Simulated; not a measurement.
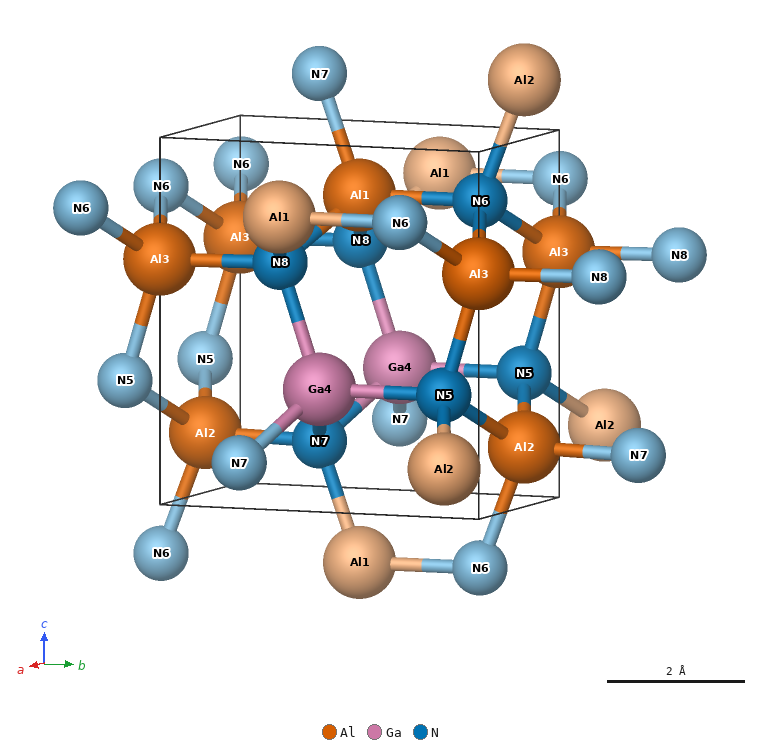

Figure 1. The structure as given in the input (ball-and-stick view of the cell of the calculation, set on other vectors, seen slightly off an axis; neighbours outside the cell are drawn fainter; atoms are numbered from 1 in the order of the input).

Single-point calculation of Al3GaN4

Al3GaN4 (P1, 8 atoms in the cell), computed with DFT LDA, scalar-relativistic, plane waves, PAW, no spin polarisation.

The structure derives from a Materials Project entry. Figures and captions count atoms from 1; the log counts them from 0 in places.

### Output
```
Engine: dft, aarch64-unknown-linux-gnu
Pseudopotentials: kind: paw
Pseudopotential: Al, paw, valence charge 3, recommended cutoff 420 eV (normal), Al.paw
Pseudopotential: Ga, paw, valence charge 13, recommended cutoff 420 eV (normal), Ga.paw
Pseudopotential: N, paw, valence charge 5, recommended cutoff 420 eV (normal), N.paw
Functional definition: SPW92
  exchange = slater_x
  correlation = pw_c
Crystal: 8 atoms, lattice volume = 85.199 Å³
Basis set: ecut = 420 eV, 1681 PW (Γ)
Bands: 29, of which v1, the nominal top of the filled ones, is band 21 counted from 1 (20 counted from 0)
Symmetry: 1 space group operations
Space group: P1 (ITA 1), of the structure as read, at distance tolerance 4.4e-5 Å
k-points: 148 of 288 (time reversal used)
Non-local potential: Al, projectors of the file, l = 0: 2, l = 1: 2, l = 2: 1
Non-local potential: Ga, projectors of the file, l = 0: 2, l = 1: 2, l = 2: 3, l = 3: 1
Non-local potential: N, projectors of the file, l = 0: 2, l = 1: 2, l = 2: 1
PAW form: soft (Blöchl's): semilocal exchange-correlation on the pseudo side does not see the compensation charge
PAW frozen core: Al, regenerated for the run's functional, and the local potential with it (the file was generated under x = pbe(κ = 0.804, μ = 0.2195149727645171), c = pbe(β = 0.06672455060314922))
PAW frozen core: Ga, regenerated for the run's functional, and the local potential with it (the file was generated under x = pbe(κ = 0.804, μ = 0.2195149727645171), c = pbe(β = 0.06672455060314922))
PAW frozen core: N, regenerated for the run's functional, and the local potential with it (the file was generated under x = pbe(κ = 0.804, μ = 0.2195149727645171), c = pbe(β = 0.06672455060314922))
PAW one-centre angular grid: Al, 110 points (default); XC on 64 Gauss nodes
PAW one-centre angular grid: Ga, 590 points (default); XC on 64 Gauss nodes
PAW one-centre angular grid: N, 110 points (default); XC on 64 Gauss nodes
Initial density: superposition of atomic densities (neutral atoms: chi_scale 0, normalization atom), corrected by the library's trained network
Initial wavefunctions: pseudopotential atomic-orbital guess
Functional: x = slater, c = lda
SCF iter   1: F=—  HF=-6751.555772 eV  |F-HF|=—  |Δ(HF+E_count)|=         —  Δρ=1.06e-2  dr2=1.05e-1  ethr=1.77e-3  ⟨swp⟩=6.4  Hψ=21287  notcnv=0  defer=21
preconditioner: auto → Resta (q_TF=auto, 2.425 Å⁻¹)  ε∞=4.2  [insulator: Δε(μ)=3.442 eV  Ē_g=14.603 eV  σ=0.050 eV  W_gap=1.00  n_scr=20 (ndim 8)  ℏωp=26.1 eV  f_vac=0.000  D(μ)=0.00/eV (n_scr^D=0)  ε∞_Penn≈4.2]
SCF iter   2: F=—  HF=-6751.525619 eV  |F-HF|=—  |Δ(HF+E_count)|=   3.02e-2  Δρ=3.34e-3  dr2=5.73e-3  ethr=2.51e-4  ⟨swp⟩=2.7  Hψ=7911  notcnv=0  defer=488
SCF iter   3: F=—  HF=-6751.523825 eV  |F-HF|=—  |Δ(HF+E_count)|=   1.79e-3  Δρ=1.49e-3  dr2=1.35e-3  ethr=1.37e-5  ⟨swp⟩=1.0  Hψ=3804  notcnv=0  defer=340
automatic band count: iteration 3 solves 28 bands in place of 29: the levels show a gap, and the empty bands left out lie too high to hold charge; the band table lists the bands solved (type scf.n_extra_bands for more)
SCF iter   4: F=—  HF=-6751.523300 eV  |F-HF|=—  |Δ(HF+E_count)|=   5.25e-4  Δρ=1.95e-4  dr2=3.15e-5  ethr=3.20e-6  ⟨swp⟩=2.3  Hψ=5776  notcnv=0  defer=340
SCF iter   5: F=—  HF=-6751.523293 eV  |F-HF|=—  |Δ(HF+E_count)|=   6.87e-6  Δρ=1.07e-4  dr2=1.15e-5  ethr=7.50e-8  ⟨swp⟩=2.0  Hψ=6911  notcnv=0  defer=340
SCF iter   6: F=—  HF=-6751.523289 eV  |F-HF|=—  |Δ(HF+E_count)|=   3.74e-6  Δρ=1.90e-5  dr2=3.16e-7  ethr=2.73e-8  ⟨swp⟩=2.0  Hψ=6775  notcnv=0  defer=340
SCF iter   7: F=—  HF=-6751.523289 eV  |F-HF|=—  |Δ(HF+E_count)|=   5.39e-8  Δρ=1.31e-5  dr2=1.21e-7  ethr=2.38e-10  ⟨swp⟩=8.9  Hψ=19060  notcnv=0
SCF iter   8: F=-6751.523289 eV  HF=-6751.523289 eV  |F-HF|=3.64e-9  |Δ(HF+E_count)|=   5.24e-8  Δρ=2.47e-6  dr2=5.61e-9  ethr=2.38e-10  ⟨swp⟩=4.2  Hψ=14254  notcnv=0
SCF 1 converged in 8 iterations: F = -6751.523289 eV  dr2 = 5.61e-9
  greatest PAW one-centre occupation: 0.996 electrons in one spin orbital (limit 2), on the Ga atom at site 3 (counted from 0), in its partial waves of l = 2
```

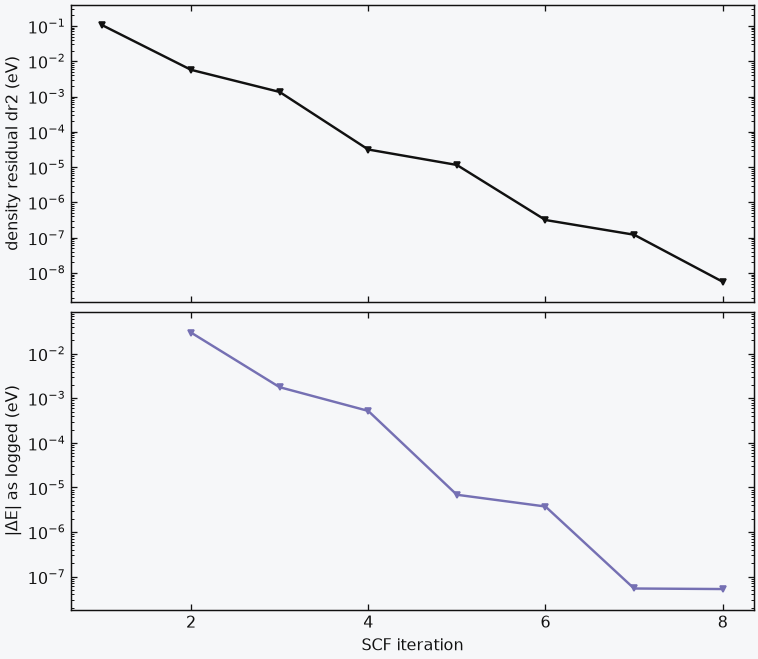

Figure 2. Convergence of the self-consistent field: density residual dr2 and size of the energy change against the SCF iteration. The residual falls at every step.

```
SCF converged after 8 iterations
Free energy (F): -6751.523289 eV
Harris-Foulkes:  -6751.523289 eV  (|F-HF|=3.64e-9)
Internal energy: -6751.523289 eV  (E = F + TS)
E sigma→0 (E₀):  -6751.523289 eV
Fermi energy:    9.281874 eV
--- Per-component energies (eV) ---
  E_band       = 14.909112
  E_kinetic    = 723.615779
  E_local      = -3167.782255  (includes V_loc(G=0)·N_el)
  E_nonlocal   = 650.221761
  E_hartree    = 1390.482511
  E_xc         = -429.484523
  E_vxc        = -456.803642  (∫ρ·V_xc dr)
  E_paw        = -3721.231619  (= ΣΔE_a)
  E_vpaw       = -515.307071  (= ΣTr[D̂ρ^β])
  E_aug_tail   = 0.000272  (compensation charges beyond the density's cutoff)
  E_ewald      = -2199.561020
  E_core_change = 2.215806  (= ΣΔE_core)
  E_smearing   = -0.000000  (= −TS)
  E_closure    = -0.000000  (closes the sum)
  Σ components = -6751.523289   (vs F -6751.523289, Δ=0.00e0)
--- Forces (eV/Å), atoms counted from 1 ---
  atom   1  Al    -0.18022366    -0.00678441     0.03952710
  atom   2  Al     1.05201468    -1.24278689     0.15160372
  atom   3  Al     0.11560653     0.05937090     0.01730454
  atom   4  Ga    -0.29920959     0.05631008    -0.03399436
  atom   5  N      0.05877536     0.91570519    -0.03887761
  atom   6  N     -0.12232960     0.12298676    -0.13374362
  atom   7  N     -0.57129663     0.09238047    -0.15718795
  atom   8  N     -0.05335033     0.00282395     0.15536608
  max |Σ_I F_I| component: 1.32e-5 eV/Å
--- Stress (GPa, compression-positive) ---
       -2.666630       0.774540      -0.245336
        0.774540      -4.307009      -1.154683
       -0.245337      -1.154683      -4.599325
  P = ⅓ Tr σ = -3.8577 GPa (-38.577 kbar)
--- Band table (eV; the first three rows and the last of 148) ---
  k-point 0: bands = ["-7.7372", "-6.5299", "-6.3972", "-5.5672", "-5.4801", "-5.3926", "-5.2996", "-4.5547", "-4.2145", "1.1302", "1.8107", "3.1510", "3.9277", "5.2954", "5.5690", "6.6117", "6.7125", "6.7824", "7.3790", "7.4263", "7.5160", "11.0478", "12.9391", "13.3625", "13.5009", "15.1294", "17.3131", "17.6739"]
  k-point 1: bands = ["-7.6560", "-6.5799", "-6.3772", "-5.5673", "-5.4874", "-5.4258", "-5.3926", "-4.6073", "-4.1603", "1.2488", "2.0544", "3.3295", "3.6040", "5.3679", "5.9211", "6.2225", "6.5465", "6.8158", "6.9570", "7.3887", "7.4696", "11.4827", "13.1171", "13.5301", "13.8273", "15.1207", "17.1156", "17.4618"]
  k-point 2: bands = ["-7.4325", "-6.7388", "-6.3495", "-5.6868", "-5.5676", "-5.4821", "-5.3927", "-4.5963", "-4.1686", "1.5702", "2.6358", "2.9566", "4.0591", "5.1879", "5.5739", "6.0310", "6.2565", "6.5123", "6.9182", "7.2542", "7.3724", "12.3450", "13.4013", "14.0283", "14.4564", "15.1486", "16.4104", "16.8011"]
  k-point 147: bands = ["-6.7212", "-6.1768", "-5.9481", "-5.5164", "-5.4271", "-5.0837", "-4.7130", "-4.5651", "-4.1236", "0.9220", "1.7504", "1.8869", "2.0625", "5.7683", "5.7936", "5.8991", "5.9399", "6.0325", "6.0992", "6.1643", "6.3294", "12.1206", "12.6052", "12.6538", "12.6889", "15.1611", "16.3536", "16.4256"]
--- Bader charges: 8 sites ---
  site symbol  charge [e]  shift [e]
     0     Al      2.4065     0.0012
     1     Al      2.4019     0.0013
     2     Al      2.4004     0.0011
     3     Ga      1.5018     0.0123
     4      N     -2.1721     0.0020
     5      N     -2.3951     0.0011
     6      N     -1.9689     0.0056
     7      N     -2.1745     0.0021
  estimated error of the sums over rays = 5.5e-4 e
```

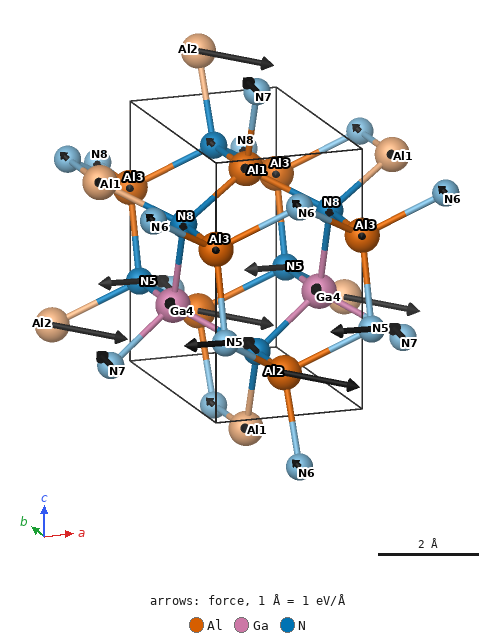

Figure 3. Forces on the atoms as black arrows (ball-and-stick view of the cell of the calculation, set on other vectors, seen slightly off an axis; neighbours outside the cell are drawn fainter; atoms are numbered from 1 in the order of the input). The largest act on Al2 (1.64 eV/Å); N5 (0.92 eV/Å); N7 (0.60 eV/Å). The geometry is not a stationary point of this energy.

This output came from the following input.

### Input
```yaml
crystal:
  lattice:
    - [5.0376935905, 0.0, 0.0]
    - [0.0, 3.12543778, 0.0]
    - [-0.0033559659, 0.0, 5.4111720837]
  atoms:
    - { symbol: Al, position: [0.50009873, 0.5, 0.16728039] }
    - { symbol: Al, position: [-0.0097369002, 0.5271501935, 0.8347553782] }
    - { symbol: Al, position: [0.00088655, 0.0, 0.3315828] }
    - { symbol: Ga, position: [0.49971489, 0.0, 0.66616374] }
    - { symbol: "N", position: [0.11013543, 0.0, 0.66629554] }
    - { symbol: "N", position: [0.12258652, 0.5, 0.16717386] }
    - { symbol: "N", position: [0.62590355, 0.5, 0.84127752] }
    - { symbol: "N", position: [0.62350976, 0.0, 0.32526284] }
basis:
  ecutwfc: 420
  fft_grid_basis: typed
kpoints:
  mp_grid: { grid: [6, 8, 6] }
hamiltonian:
  xc: lda
scf:
  occupations: { method: gaussian, width: 0.05 }
output:
  forces: true
  stress: true
  eigenvalues: true
  bader: true
  write_density: true
  volumetric_format: npy
```

Run as:
```bash
dft run input.yaml --threads 2 --pin off --max-ram 4096MiB --backend cpu --events-out ev --progress --plain --runs-dir out
```

### Key numbers

| quantity | value |
| --- | --- |
| outcome | converged |
| space group (tolerance 0.01 Å) | P1 (1) |
| electrons treated | 42 |
| free energy | −6751.5233 eV |
| Fermi energy | 9.282 eV |
| gap on the k-point mesh | 3.53 eV |
| pressure | −3.86 GPa |
| largest force (length of the vector) | 1.635 eV/Å |
| hardware | 2 threads of Arm Neoverse V1, 24 GiB of memory available, shared host |
| wall time | 78 s (CPU time 2.6 min) |
| peak memory | 0.52 GiB |
